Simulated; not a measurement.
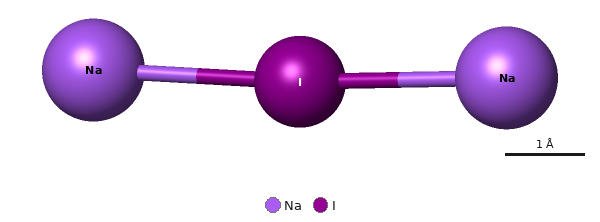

Figure 1. The input geometry (ball-and-stick view, seen at a tilt). Sticks mark near contacts. Bond lengths as drawn: I–Na 2.84 Å.

**Na$_{2}$I (charge +1): single-point calculation**

System: Na$_{2}$I, charge +1.
Method: RKS r2SCANh-D4/def2-TZVP.

The geometry comes from this level: B3LYP-D4/def2-TZVP.

Log
```
Functional definition: r2SCANh
  name "r2SCANh"
  cite "Bursch, Neugebauer, Ehlert & Grimme, J. Chem. Phys. 156, 134105 (2022) doi:10.1063/5.0086040"
  cite "Furness, Kaplan, Ning, Perdew & Sun, J. Phys. Chem. Lett. 11, 8208 (2020) doi:10.1021/acs.jpclett.0c02405"
  cite "Furness, Kaplan, Ning, Perdew & Sun, J. Phys. Chem. Lett. 11, 9248 (2020) doi:10.1021/acs.jpclett.0c03077"
  parent r2scan
  parameter a = 0.1
  parameter k0 = 0.174
  parameter k1 = 0.065
  parameter a1 = 4.9479
  exchange = (1 - a)*r2scan_x(k0 = k0, k1 = k1, a1 = a1) + a*exact_x
  correlation = r2scan_c
these checks for a lower state are left out or cut short: starts
921 factors; their error is unknown
mean field evaluation 1: about -16932.5924 eV, gradient 3.5e0 eV
mean field evaluation 2: about -16932.6049 eV, gradient 2.2e-2 eV
mean field evaluation 4: about -16932.7255 eV, gradient 7.8e-5 eV
mean field evaluation 8: about -16932.7255 eV, gradient 1.2e-5 eV
mean field -16932.72548084 eV, -622.2661840074 hartree, gradient 1.2e-5 eV, S^2 0.000000; 0 other end points of the search recorded, 0 dependent functions left out
reference -16932.72550973 eV, -622.2661850690 hartree; 23, 23 occupied and 91, 91 virtual orbitals, 921 factors
Total energy: -16932.73569036 eV, -622.2665592004 hartree
Checks for a lower state left out: starts
```

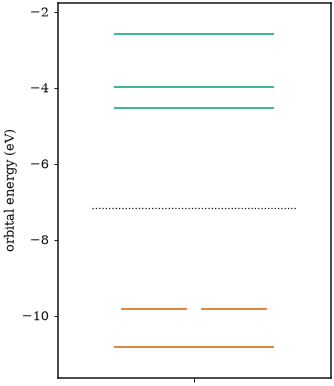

Figure 2. Orbital energies near the frontier; the dotted line parts filled from empty levels, and levels within 0.02 eV of each other stand side by side. Highest filled −9.83 eV, lowest empty −4.53 eV, 5.30 eV apart.

This output came from the following input.

Input
```yaml
crystal:
  periodic: [false, false, false]
  atoms:
    - {symbol: Na, position_ang: [-0.642366, 2.581734, 1.000721]}
    - {symbol: Na, position_ang: [0.695006, -2.583133, -0.961131]}
    - {symbol: I, position_ang: [-0.052640, 0.001399, -0.039590]}
basis:
  gaussian: {orbitals: def2-TZVP, initial_orbitals: start.molden}
total_charge: 1
hamiltonian: {xc: {name: r2SCANh}, dispersion: d4}
scf: {omitted_lower_state_checks: [starts]}
output: {orbitals: {seedname: orbitals}}
```

Launch command:
```bash
dft run in.yaml --threads 4 --pin off --events-out ev --progress --plain --max-ram 3916MiB
```

Key numbers

| quantity | value |
| --- | --- |
| outcome | converged |
| total energy | −16932.7357 eV |
| mean-field energy | −16932.7255 eV |
| dispersion energy | −0.0102 eV |
| SCF solution under orbital rotations | stable |
| HOMO | −9.83 eV |
| LUMO | −4.53 eV |
| hardware | 4 threads of Arm Neoverse V1, 95 GiB of memory available, shared host |
| wall time | 2.1 s (CPU time 7 s) |
| peak memory | 0.28 GiB |
